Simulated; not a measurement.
**Electron–phonon scattering in BaCo2As2 (I4/mmm)**

Question: is the lattice of BaCo2As2 (I4/mmm) stable, and if so, what are its coupling constant and resistivity?

Main program and level: unnamed code; DFT PBEsol, scalar-relativistic, plane waves, PAW; PAW set soft_1.

Experimental background.

For BaCo2As2 (CoAs self-flux crystal), “Crystallography and Physical Properties of BaCo2As2, Ba0.94K0.06Co2As2 and Ba0.78K0.22Co2As2” (2014, arxiv:1406.7249) gives, by relaxation calorimetry, fit 0.45-10 K: Sommerfeld coefficient γ (electronic specific heat coefficient per formula unit) 44.39 ± 0.03 mJ/(mol K²).

## 1. The starting structure

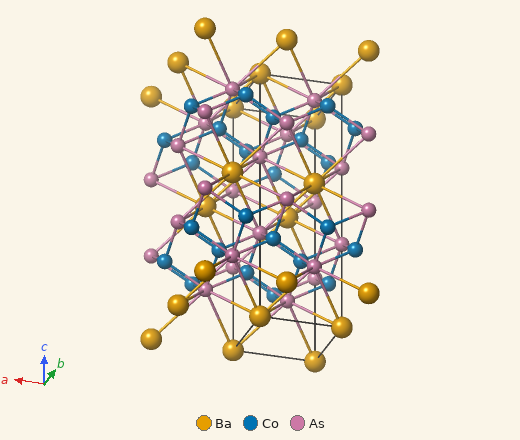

Start, viewed from a free direction; barium orange, cobalt blue, arsenic pink. 2×2×1 cells are drawn. This picture shows the conventional cell, with its axes. Some periodic images of atoms are drawn too.

Structure file:

```cif
data_structure
_symmetry_space_group_name_H-M 'I4/mmm'
_symmetry_Int_Tables_number 139
_cell_length_a 4.0019
_cell_length_b 4.0019
_cell_length_c 12.3912
_cell_angle_alpha 90.000
_cell_angle_beta 90.000
_cell_angle_gamma 90.000
_cell_volume 198.45
loop_
_atom_site_label
_atom_site_type_symbol
_atom_site_symmetry_multiplicity
_atom_site_Wyckoff_symbol
_atom_site_fract_x
_atom_site_fract_y
_atom_site_fract_z
_atom_site_occupancy
Ba1 Ba 2 a 0.00000 0.00000 0.00000 1
Co1 Co 4 d 0.00000 0.50000 0.25000 1
As1 As 4 e 0.50000 0.50000 0.15708 1
```

## 2. Relaxing cell and atoms

Lattice constant and positions set the bands and the force constants, so the cell is relaxed first.

input.yaml

```yaml
crystal:
  lattice:
    - [-2.0009678431, 2.0009678431, 6.1956056272]
    - [2.0009678431, -2.0009678431, 6.1956056272]
    - [2.0009678431, 2.0009678431, -6.1956056272]
  atoms:
    - { symbol: Ba, position: [0.0, 0.0, 0.0] }
    - { symbol: Co, position: [0.75, 0.25, 0.5], spin: 0.58 }
    - { symbol: Co, position: [0.25, 0.75, 0.5], spin: 0.58 }
    - { symbol: As, position: [0.65708188, 0.65708188, 0.0] }
    - { symbol: As, position: [0.34291812, 0.34291812, 0.0] }
kpoints:
  mp_grid: { grid: [10, 10, 10] }
hamiltonian:
  xc: pbesol
  pseudopotentials: { kind: paw, paw: { folder: soft_1 }, xc_functional: pbe }
scf:
  occupations: { method: gaussian, width: 0.1 }
output:
  forces: true
  stress: true
  eigenvalues: true
  populations: true
magnetization:
  spin_polarized: true
relax:
  adjacent_minimum: "off"
  f_tol: 0.005
  max_steps: 80
  cell: { stress_tol: 0.05 }
```

Started as:

```console
$ dft run input.yaml --threads 8 --pin off --max-ram 20480MiB --backend cpu --events-out ev --progress --plain --runs-dir out
```

Numbers of over 12 decimals in the logs are rounded to 6 here.

The program printed:

```text
basis.fft_grid_basis auto: the FFT boxes are laid along the combinations [[1, 0, 1], [0, 1, 1], [0, 0, 1]] of the cell's own vectors, 4.002, 4.002 and 6.811 Å long. The dense box has 27×27×48 points. Along the cell's own vectors, as sized, it would have 48×48×48, 3.16 times as many. Of the 16 symmetry operations that the crystal satisfies within crystal.symmetry.tolerance (time reversal apart; of a slab, those that k [...]
Engine: dft, aarch64-unknown-linux-gnu
Pseudopotentials: kind: paw
Pseudopotential: Ba, paw, valence charge 10, recommended cutoff 420 eV (normal), soft_1/Ba.paw
Pseudopotential: Co, paw, valence charge 17, recommended cutoff 420 eV (normal), soft_1/Co.paw
Pseudopotential: As, paw, valence charge 15, recommended cutoff 420 eV (normal), soft_1/As.paw
Functional definition: PBEsol
  exchange = pbesol_x
  correlation = pbesol_c
Crystal: 5 atoms, lattice volume = 99.226 Å³
Basis set: ecut = 420 eV, 1953 PW (Γ), FFT grids on a1+a3, a2+a3, a3, exchange–correlation on 54×54×96 points (8 copies of the dense FFT grid, shifted against one another)
Bands: 46, of which v1, the nominal top of the filled ones, is band 37 counted from 1 (36 counted from 0)
Symmetry: 16 space group operations
Space group: I4/mmm (ITA 139), of the structure as read, at distance tolerance 4.6e-5 Å
Magnetic group: BNS 139.531 (UNI 1191), of the structure as read, at distance tolerance 4.6e-5 Å
k-points: 102 of 1000
Non-local potential: Ba, projectors of the file, l = 0: 3, l = 1: 2, l = 2: 2, l = 3: 2
Non-local potential: Co, projectors of the file, l = 0: 3, l = 1: 2, l = 2: 3, l = 3: 1
Non-local potential: As, projectors of the file, l = 0: 2, l = 1: 2, l = 2: 3, l = 3: 1
PAW form: soft (Blöchl's): semilocal exchange-correlation on the pseudo side does not see the compensation charge
PAW frozen core: Ba, regenerated for the run's functional, and the local potential with it (the file was generated under x = pbe(κ = 0.804, μ = 0.219515), c = pbe(β = 0.066725))
PAW frozen core: Co, regenerated for the run's functional, and the local potential with it (the file was generated under x = pbe(κ = 0.804, μ = 0.219515), c = pbe(β = 0.066725))
PAW frozen core: As, regenerated for the run's functional, and the local potential with it (the file was generated under x = pbe(κ = 0.804, μ = 0.219515), c = pbe(β = 0.066725))
PAW one-centre angular grid: Ba, 194 points (default); XC on 64 Gauss nodes
PAW one-centre angular grid: Co, 590 points (default); XC on 64 Gauss nodes
PAW one-centre angular grid: As, 590 points (default); XC on 64 Gauss nodes
Initial density: superposition of atomic densities (chi_scale 0.1, normalization cell, long waves kept (reshape's long-wave potential 0.02 eV rms))
Starting moments: Σ|m| = 1.16 μB on 2 of 5 sites
Initial wavefunctions: pseudopotential atomic-orbital guess
Functional: x = pbesol(κ = 0.804, μ = 0.123457), c = pbesol(β = 0.046)
SCF iter   1: F=—  HF=-25676.924919 eV  |F-HF|=—  |Δ(HF+E_count)|=         —  Δρ=2.71e-2 (↑2.71e-2 ↓2.66e-2)  dr2=7.08e0  dr2_m=6.34e-3  M=1.007 μB ∫|m|=1.147 μB  β_m=0.30  ethr=3.10e-3  ⟨swp⟩=9.8  Hψ=42569  notcnv=0  defer=42
Mixer restart at iter 1: flushing history
preconditioner: auto → Kerker (q_TF=auto, 2.598 Å⁻¹)  [metal: Δε(μ)=0.005 eV  Ē_g=7.910 eV  σ=0.100 eV  W_gap=0.03  n_scr=32 (ndim 8)  ℏωp=22.4 eV  f_vac=0.000  D(μ)=6.29/eV (n_scr^D=62)]
spin=Collinear: Kerker preconditioning applied to the charge; magnetization (m = ρ↑ − ρ↓) channel mixes plain (no charge-response kernel on spin).
SCF iter   2: F=—  HF=-25675.884919 eV  |F-HF|=—  |Δ(HF+E_count)|=    1.04e0  Δρ=2.31e-2 (↑2.31e-2 ↓2.12e-2)  dr2=2.93e0  dr2_m=1.84e-2  M=1.103 μB ∫|m|=1.211 μB  β_m=0.38  ethr=3.10e-3  ⟨swp⟩=2.8  Hψ=14224  notcnv=0  defer=626
SCF iter   3: F=—  HF=-25676.912459 eV  |F-HF|=—  |Δ(HF+E_count)|=    1.03e0  Δρ=1.64e-2 (↑1.64e-2 ↓1.50e-2)  dr2=1.29e0  dr2_m=1.29e-2  M=1.127 μB ∫|m|=1.223 μB  β_m=0.44  ethr=3.10e-3  ⟨swp⟩=2.3  Hψ=12293  notcnv=0  defer=626
SCF iter   4: F=—  HF=-25677.554643 eV  |F-HF|=—  |Δ(HF+E_count)|=   6.42e-1  Δρ=1.91e-2 (↑1.91e-2 ↓1.66e-2)  dr2=1.17e0  dr2_m=6.57e-3  M=1.136 μB ∫|m|=1.221 μB  β_m=0.59  ethr=1.74e-3  ⟨swp⟩=2.2  Hψ=12116  notcnv=0  defer=616
SCF iter   5: F=—  HF=-25678.059061 eV  |F-HF|=—  |Δ(HF+E_count)|=   5.04e-1  Δρ=2.28e-3 (↑2.19e-3 ↓2.28e-3)  dr2=2.89e-2  dr2_m=2.24e-4  M=1.106 μB ∫|m|=1.197 μB  β_m=0.57  ethr=1.58e-3  ⟨swp⟩=3.0  Hψ=14702  notcnv=0  defer=616
SCF iter   6: F=—  HF=-25678.051569 eV  |F-HF|=—  |Δ(HF+E_count)|=         —  Δρ=2.50e-3 (↑2.50e-3 ↓1.82e-3)  dr2=1.22e-2  dr2_m=2.11e-4  M=1.091 μB ∫|m|=1.182 μB  β_m=0.57  ethr=3.90e-5  ⟨swp⟩=2.2  Hψ=17417  notcnv=0  defer=567
Mixer restart at iter 6: flushing history
SCF iter   7: F=—  HF=-25678.050469 eV  |F-HF|=—  |Δ(HF+E_count)|=   1.10e-3  Δρ=8.11e-4 (↑7.06e-4 ↓8.11e-4)  dr2=4.39e-3  dr2_m=2.15e-5  M=1.092 μB ∫|m|=1.183 μB  β_m=0.64  ethr=1.65e-5  ⟨swp⟩=2.0  Hψ=12478  notcnv=0  defer=583
SCF iter   8: F=—  HF=-25678.049967 eV  |F-HF|=—  |Δ(HF+E_count)|=   5.02e-4  Δρ=1.44e-3 (↑1.44e-3 ↓1.23e-3)  dr2=4.30e-3  dr2_m=1.43e-5  M=1.089 μB ∫|m|=1.182 μB  β_m=0.65  ethr=5.94e-6  ⟨swp⟩=2.1  Hψ=16570  notcnv=0  defer=582
SCF iter   9: F=—  HF=-25678.049571 eV  |F-HF|=—  |Δ(HF+E_count)|=   3.96e-4  Δρ=1.68e-4 (↑1.68e-4 ↓1.56e-4)  dr2=1.90e-4  dr2_m=1.69e-7  M=1.090 μB ∫|m|=1.182 μB  β_m=0.83  ethr=5.81e-6  ⟨swp⟩=2.0  Hψ=11936  notcnv=0  defer=583
SCF iter  10: F=—  HF=-25678.049590 eV  |F-HF|=—  |Δ(HF+E_count)|=   1.94e-5  Δρ=1.72e-4 (↑1.72e-4 ↓1.61e-4)  dr2=1.28e-4  dr2_m=3.51e-8  M=1.089 μB ∫|m|=1.182 μB  β_m=0.77  ethr=2.56e-7  ⟨swp⟩=2.0  Hψ=15203  notcnv=0  defer=583
SCF iter  11: F=—  HF=-25678.049569 eV  |F-HF|=—  |Δ(HF+E_count)|=   2.09e-5  Δρ=2.97e-5 (↑2.41e-5 ↓2.97e-5)  dr2=9.01e-6  dr2_m=1.61e-8  M=1.089 μB ∫|m|=1.181 μB  β_m=0.71  ethr=1.72e-7  ⟨swp⟩=2.0  Hψ=15187  notcnv=0  defer=583
SCF iter  12: F=—  HF=-25678.049568 eV  |F-HF|=—  |Δ(HF+E_count)|=   1.63e-6  Δρ=2.56e-5 (↑2.56e-5 ↓2.52e-5)  dr2=2.74e-6  dr2_m=3.54e-9  M=1.089 μB ∫|m|=1.181 μB  β_m=0.86  ethr=1.22e-8  ⟨swp⟩=2.0  Hψ=15299  notcnv=0  defer=583
SCF iter  13: F=—  HF=-25678.049568 eV  |F-HF|=—  |Δ(HF+E_count)|=   2.56e-7  Δρ=7.14e-6 (↑5.32e-6 ↓7.14e-6)  dr2=2.24e-7  dr2_m=1.56e-9  M=1.089 μB ∫|m|=1.181 μB  β_m=0.90  ethr=3.70e-9  ⟨swp⟩=2.0  Hψ=11993  notcnv=0  defer=583
SCF iter  14: F=—  HF=-25678.049568 eV  |F-HF|=—  |Δ(HF+E_count)|=   2.70e-8  Δρ=3.64e-6 (↑3.64e-6 ↓2.97e-6)  dr2=5.15e-8  dr2_m=1.34e-10  M=1.089 μB ∫|m|=1.181 μB  β_m=0.95  ethr=3.02e-10  ⟨swp⟩=2.0  Hψ=12908  notcnv=0  defer=583
[...]
relax step   7: F+E_penalty+E_count = -25678.14036533 eV  Δ(F+E_penalty+E_count) = -9.302e-5 eV  max|allowed force component| = 1.430e-3 eV/Å  Δτ_max = 0.0021 Å  P = +0.000 GPa  Ω = 93.563 Å³  energy of the carried Pulay correction = +1.970e-3 eV  (14 SCF iters, accepted)
Initial wavefunctions: pseudopotential atomic-orbital guess (no wavefunctions were taken with the density)
iter 1 solved again at ethr=1.49e-6 eV; its pass at ethr=3.10e-3 eV (dr2=1.10e-3 eV) is discarded
SCF iter   1: F=—  HF=-25678.138689 eV  |F-HF|=—  |Δ(HF+E_count)|=         —  Δρ=1.13e-4 (↑1.13e-4 ↓6.53e-5)  dr2=2.45e-5  dr2_m=7.56e-7  M=0.538 μB ∫|m|=0.589 μB  β_m=0.65  ethr=1.49e-6  ⟨swp⟩=2.7  Hψ=60875  notcnv=0
preconditioner: auto → Kerker (q_TF=auto, 2.118 Å⁻¹)  [metal: Δε(μ)=0.006 eV  Ē_g=8.449 eV  σ=0.100 eV  W_gap=0.03  n_scr=12 (ndim 8)  ℏωp=23.0 eV  f_vac=0.000  D(μ)=5.02/eV (n_scr^D=50)]
spin=Collinear: Kerker preconditioning applied to the charge; magnetization (m = ρ↑ − ρ↓) channel mixes plain (no charge-response kernel on spin).
SCF iter   2: F=—  HF=-25678.138680 eV  |F-HF|=—  |Δ(HF+E_count)|=   9.13e-6  Δρ=3.24e-5 (↑2.64e-5 ↓3.24e-5)  dr2=1.53e-6  dr2_m=1.67e-8  M=0.538 μB ∫|m|=0.589 μB  β_m=0.50  ethr=3.30e-8  ⟨swp⟩=2.0  Hψ=12102  notcnv=0
SCF iter   3: F=—  HF=-25678.138683 eV  |F-HF|=—  |Δ(HF+E_count)|=   2.52e-6  Δρ=1.98e-5 (↑1.98e-5 ↓1.41e-5)  dr2=8.57e-7  dr2_m=1.23e-8  M=0.538 μB ∫|m|=0.589 μB  β_m=0.49  ethr=2.07e-9  ⟨swp⟩=2.0  Hψ=17080  notcnv=0
SCF iter   4: F=—  HF=-25678.138683 eV  |F-HF|=—  |Δ(HF+E_count)|=   6.15e-7  Δρ=1.91e-5 (↑1.91e-5 ↓9.04e-6)  dr2=5.20e-7  dr2_m=2.55e-8  M=0.538 μB ∫|m|=0.589 μB  β_m=0.75  ethr=1.16e-9  ⟨swp⟩=2.0  Hψ=11364  notcnv=0
SCF iter   5: F=—  HF=-25678.138685 eV  |F-HF|=—  |Δ(HF+E_count)|=   1.82e-6  Δρ=2.87e-5 (↑2.87e-5 ↓1.03e-5)  dr2=1.39e-6  dr2_m=7.69e-8  M=0.538 μB ∫|m|=0.590 μB  β_m=0.87  ethr=7.02e-10  ⟨swp⟩=2.0  Hψ=10413  notcnv=0  recentre
SCF iter   6: F=—  HF=-25678.138686 eV  |F-HF|=—  |Δ(HF+E_count)|=   7.95e-7  Δρ=2.21e-5 (↑2.21e-5 ↓9.52e-6)  dr2=9.61e-7  dr2_m=3.53e-8  M=0.538 μB ∫|m|=0.590 μB  β_m=0.94  ethr=7.02e-10  ⟨swp⟩=2.6  Hψ=15117  notcnv=0
SCF iter   7: F=—  HF=-25678.138687 eV  |F-HF|=—  |Δ(HF+E_count)|=   8.60e-7  Δρ=1.01e-5 (↑1.01e-5 ↓6.55e-6)  dr2=2.78e-7  dr2_m=2.86e-9  M=0.538 μB ∫|m|=0.590 μB  β_m=0.97  ethr=7.02e-10  ⟨swp⟩=2.0  Hψ=12135  notcnv=0
SCF iter   8: F=—  HF=-25678.138687 eV  |F-HF|=—  |Δ(HF+E_count)|=   8.24e-8  Δρ=7.57e-6 (↑7.57e-6 ↓4.18e-6)  dr2=1.46e-7  dr2_m=2.59e-9  M=0.538 μB ∫|m|=0.590 μB  β_m=0.98  ethr=3.76e-10  ⟨swp⟩=1.8  Hψ=9752  notcnv=0
SCF iter   9: F=—  HF=-25678.138687 eV  |F-HF|=—  |Δ(HF+E_count)|=   1.10e-7  Δρ=2.75e-7 (↑1.32e-7 ↓2.75e-7)  dr2=5.25e-11  dr2_m=1.10e-11  M=0.538 μB ∫|m|=0.590 μB  β_m=0.94  ethr=1.98e-10  ⟨swp⟩=2.0  Hψ=12518  notcnv=0
SCF iter  10: F=—  HF=-25678.138687 eV  |F-HF|=—  |Δ(HF+E_count)|=   9.31e-8  Δρ=3.88e-7 (↑3.88e-7 ↓3.89e-8)  dr2=1.71e-10  dr2_m=3.09e-11  M=0.538 μB ∫|m|=0.590 μB  β_m=0.94  ethr=1.00e-12  ⟨swp⟩=2.5  Hψ=15492  notcnv=0
SCF iter  11: F=—  HF=-25678.138687 eV  |F-HF|=—  |Δ(HF+E_count)|=  1.56e-10  Δρ=2.57e-8 (↑1.89e-8 ↓2.57e-8)  dr2=8.76e-13  dr2_m=1.35e-14  M=0.538 μB ∫|m|=0.590 μB  β_m=0.77  ethr=1.00e-12  ⟨swp⟩=2.0  Hψ=11976  notcnv=0
SCF iter  12: F=-25678.138687 eV  HF=-25678.138687 eV  |F-HF|=0.00e0  |Δ(HF+E_count)|=    0.00e0  Δρ=3.41e-8 (↑3.41e-8 ↓2.51e-8)  dr2=3.33e-12  dr2_m=2.04e-14  M=0.538 μB ∫|m|=0.590 μB  ethr=1.00e-12  ⟨swp⟩=2.3  Hψ=27743  notcnv=0
SCF 8 converged in 12 iterations: F = -25678.138687 eV  dr2 = 3.33e-12
relax step   8: F+E_penalty+E_count = -25678.13868688 eV  Δ(F+E_penalty+E_count) = +1.678e-3 eV  max|allowed force component| = 1.517e-3 eV/Å  Δτ_max = 0.0000 Å  P = -0.003 GPa  Ω = 93.563 Å³  stress off target by 1.89e-2 GPa  SCF on the basis re-selected at this cell (its energy is not comparable with the rows above)  (12 SCF iters)
basis re-selected at this cell: Δ(F+E_penalty+E_count) = +1.678e-3 eV, ΔP = -0.004 GPa vs the last step (what re-selecting the basis moved, of the pressure what is left beyond the Pulay correction that the steps carried, after the strain that the cell walked since its last selection, with what the two solves' SCF thresholds leave and, on support functions, any second-order correction that the steps lacked; it is no m [...]
SCF converged after 12 iterations
Magnetization: 0.5385 μB (37.2692 up, 36.7308 down)
Absolute magnetization: 0.5904 μB (∫|ρ↑−ρ↓|, with the PAW one-centre terms)
Spin contamination: 0.0156 ħ² per cell (⟨S²⟩ above its minimum at these occupations)
Per-site moments (μB) at R_I (Å): [(0.012984, 1.370201), (0.249593, 0.947278), (0.249593, 0.947278), (0.000456745, 0.947278), (0.000456745, 0.947278)]
Free energy (F): -25678.138687 eV
Harris-Foulkes:  -25678.138687 eV  (|F-HF|=0.00e0)
Internal energy: -25678.113629 eV  (E = F + TS)
E sigma→0 (E₀):  -25678.126158 eV
Entropy (-TS):   -0.025058 eV (-5.012 meV/atom)
Fermi energy:    13.292073 eV
--- Per-component energies (eV) ---
  E_band       = -1053.027313
  E_kinetic    = 950.426101
  E_local      = -13858.880469  (includes V_loc(G=0)·N_el)
  E_nonlocal   = 193.243650
  E_hartree    = 6787.764611
  E_xc         = -523.272676
  E_vxc        = -517.162383  (∫ρ·V_xc dr)
  E_paw        = -12140.795912  (= ΣΔE_a)
  E_vpaw       = -1396.183608  (= ΣTr[D̂ρ^β])
  E_aug_tail   = -0.000044  (compensation charges beyond the density's cutoff)
  E_ewald      = -7089.060026
  E_core_change = 2.461137  (= ΣΔE_core)
  E_smearing   = -0.025058  (= −TS)
  E_closure    = -0.000000  (closes the sum)
  Σ components = -25678.138687   (vs F -25678.138687, Δ=0.00e0)
--- Forces (eV/Å), atoms counted from 1 ---
  atom   1  Ba    -0.00000000     0.00000000     0.00000000
  atom   2  Co     0.00000000    -0.00000000     0.00000000
  atom   3  Co     0.00000000    -0.00000000    -0.00000000
  atom   4  As     0.00000000    -0.00000000    -0.00151666
  atom   5  As    -0.00000000    -0.00000000     0.00151666
  max |Σ_I F_I| component: 6.15e-18 eV/Å
--- Stress (GPa, compression-positive) ---
       -0.014318       0.000000      -0.000000
        0.000000      -0.014318       0.000000
       -0.000000      -0.000000       0.018941
  P = ⅓ Tr σ = -0.0032 GPa (-0.032 kbar)
--- Band table (eV; the first three rows and the last of 204) ---
  k-point 0 ↑: bands = [... 33 lower, 12.3667, 12.5634, 12.5634, 12.8473, 13.3833, 15.4609, 15.6038, 15.6038, ... 5 higher]
  k-point 1 ↑: bands = [... 33 lower, 12.2683, 12.2997, 12.3666, 13.0416, 13.5081, 14.7334, 15.3321, 15.7027, ... 5 higher]
  k-point 2 ↑: bands = [... 33 lower, 11.9731, 12.0500, 12.0702, 13.1569, 13.5817, 14.0423, 14.9336, 16.1855, ... 5 higher]
  k-point 101 ↓: bands = [... 33 lower, 12.5469, 12.9202, 12.9202, 12.9532, 13.3073, 13.9968, 15.2833, 15.2833, ... 5 higher]
--- Relaxed structure (7 steps of the walk, 7 accepted, 1 SCFs on fresh bases) ---
  F+E_penalty+E_count = -25678.13868688 eV   max|allowed force component| = 1.517e-3 eV/Å   (the final SCF, on the basis selected at the relaxed cell)
  cell:  # Å, volume = 93.5629 Å³
    - [-1.922571, 1.922571, 6.328179]
    - [1.922571, -1.922571, 6.328179]
    - [1.922571, 1.922571, -6.328179]
  atoms:
    - { symbol: Ba, position: [0, 0, 0] }
    - { symbol: Co, position: [0.75, 0.250000, 0.500000] }
    - { symbol: Co, position: [0.250000, 0.75, 0.500000] }
    - { symbol: As, position: [0.650768, 0.650768, 0] }
    - { symbol: As, position: [0.349232, 0.349232, 0] }
--- Löwdin populations: 5 sites ---
  site symbol       q [e]    m [muB]
     0     Ba      8.3495     0.0041
     1     Co     16.5792     0.2489
     2     Co     16.5792     0.2489
     3     As     15.7583     0.0158
     4     As     15.7583     0.0158
  spilling = 0.013184 (of n_electrons = 74.000000)
```

Elapsed: 87 s, on 8 threads of Arm Neoverse V2, shared host; peak memory 1.2 GiB; 11 min of CPU time.

Relaxation path:

| step | energy less that of the first step (eV) | largest force component (eV/Å) | pressure (GPa) | volume (Å³) |
| --- | --- | --- | --- | --- |
| 1 | 0.0000 | 0.2547 | -3.21 | 99.23 |
| 2 | -0.0675 | 0.1532 | 0.27 | 93.16 |
| 3 | -0.0810 | 0.0203 | -0.07 | 94.06 |
| 4 | -0.0882 | 0.0741 | 0.01 | 94.06 |
| 5 | -0.0903 | 0.0218 | -0.05 | 93.84 |
| 6 | -0.0907 | 0.0048 | -0.02 | 93.65 |
| 7 | -0.0908 | 0.0014 | 0.00 | 93.56 |
| 8* | -0.0891 | 0.0015 | 0.00 | 93.56 |

Relaxation steps marked * repeat the geometry before them on a plane-wave basis chosen anew for their cell, so energy and pressure can jump there.

Forces are held to the 16 operations that the run works with; a distortion that breaks them can't arise in this run.

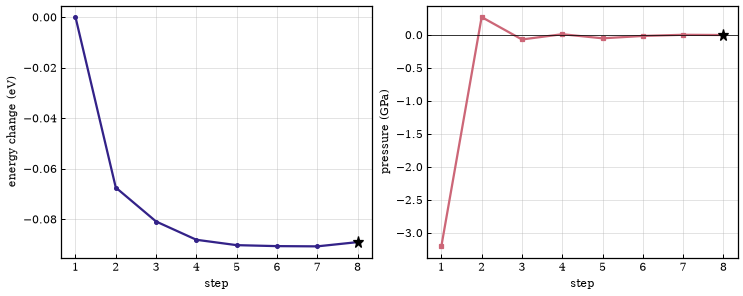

Energy and pressure along the relaxation. Stars mark steps on a basis chosen anew.

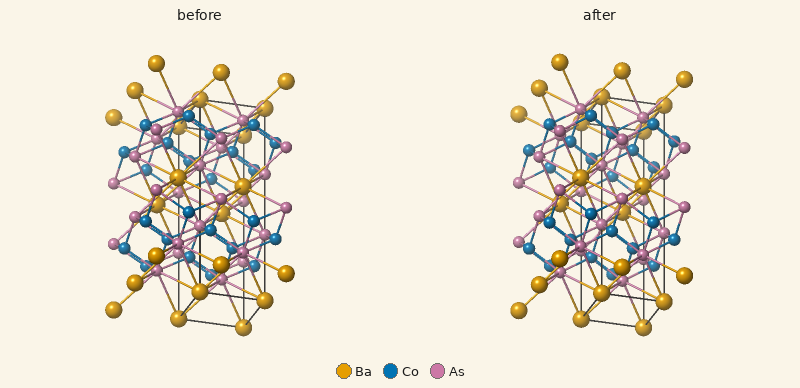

Before and after, at one scale.

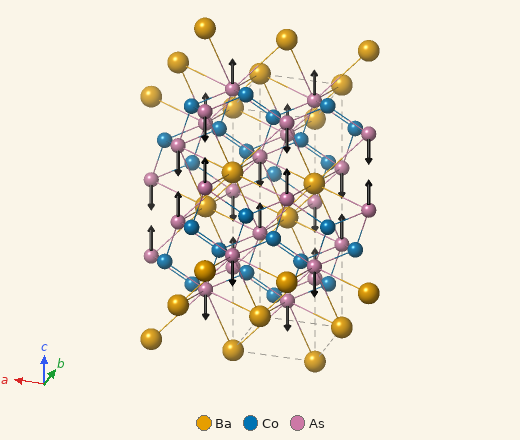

Displacements in the relaxation, exaggerated, measured against the changing cell; the longest in the cell stands for 0.08 Å. 2×2×1 conventional cells are drawn. Some periodic images of atoms are drawn too.

| conventional cell, symmetrised | before | after | change |
| --- | --- | --- | --- |
| a (Å) | 4.002 | 3.845 | -3.9 % |
| b (Å) | 4.002 | 3.845 | -3.9 % |
| c (Å) | 12.391 | 12.656 | +2.1 % |
| volume (Å³/atom) | 19.85 | 18.71 | -5.7 % |

The atoms that moved most (Å, as changes of fractional coordinates times the final cell):

| atom | dx | dy | dz | length |
| --- | --- | --- | --- | --- |
| As4 | 0.000 | 0.000 | -0.080 | 0.080 |
| As5 | 0.000 | 0.000 | 0.080 | 0.080 |

Final coordinates:

```xyz
5
Lattice="-1.9226 1.9226 6.3282 1.9226 -1.9226 6.3282 1.9226 1.9226 -6.3282" Properties=species:S:1:pos:R:3 pbc="T T T"
Ba    0.0000    0.0000    0.0000
Co    0.0000    1.9226    3.1641
Co    1.9226    0.0000    3.1641
As    0.0000    0.0000    8.2364
As    0.0000    0.0000    4.4200
```

This step gave:

```
magnetization          : 0.5385 μB
absolute magnetization : 0.5904 μB
site moments           : 0.01298, 0.2496, 0.2496, 4.57e-4, 4.57e-4 μB
pressure               : -0.003232 GPa
volume per atom        : 18.71 Å³/atom
metallic on mesh       : yes
gap on the k-mesh      : 0 eV
```

The largest force is now 0.0015 eV/Å and the largest stress component 0.019 GPa.

(Continued in part 2 of 3.)

[Logs are printed without paths, hosts, clocks, repeated set-up lines and the standing remarks that a program may print on its own settings, such as how far it seeks lower states.]

[Hosts, paths, dates, database ids (printed as entryN), source tags and the programs' standing remarks are cut or masked in the printed files.]
